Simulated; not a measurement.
# Zone-centre vibrations of BaO

BaO (space group P6₃/mmc, No. 194), with a = 3.703 Å and c = 6.472 Å. The modes were computed with LDA by linear response (a plane-wave cutoff of 420 eV and 9 × 9 × 4 k-points), at the computed lattice constants. Each line is drawn with a width of 8 cm⁻¹, chosen for the plot; the lines are those of transverse modes, and the longitudinal ones of polar modes lie higher.

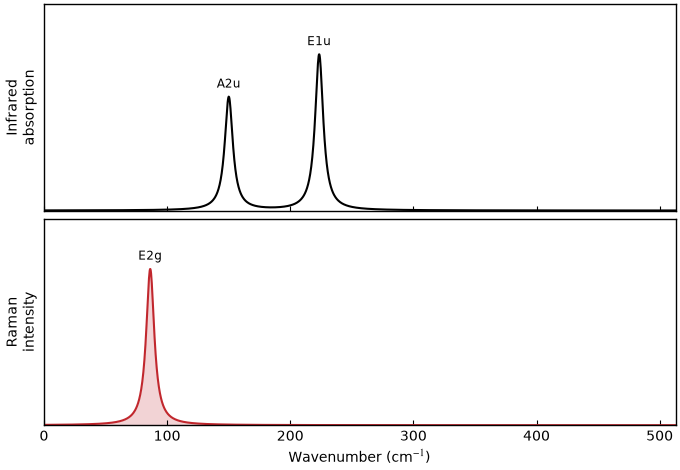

The primitive cell has four atoms, so there are 9 optical modes at the zone centre; they fall on six frequencies. In the infrared spectrum the E1u mode at 223.5 cm⁻¹ is the strongest. Only the E2g mode at 86.3 cm⁻¹ shows in the Raman spectrum. The crystal has a centre of inversion, so no mode shows in both spectra. The modes at 174, 175 and 440 cm⁻¹ have next to no strength in either spectrum.

```
frequency (cm⁻¹)  modes  infrared (strongest = 100)  Raman (strongest = 100)
            86.3      2                           0                      100
           150.1      1                          73                        0
           173.6      2                           0                        0
           175.4      1                           0                        0
           223.5      2                         100                        0
           440.3      1                           0                        0
```

BaO normally takes another structure (Fm3̄m).

Cost of the run (DFPT phonons and Raman tensors, LDA, BaO, 4 atoms, k-mesh 9×9×4, cutoff 420 eV): 9.3 min of wall time on 4 threads of Arm Neoverse N1, shared host.
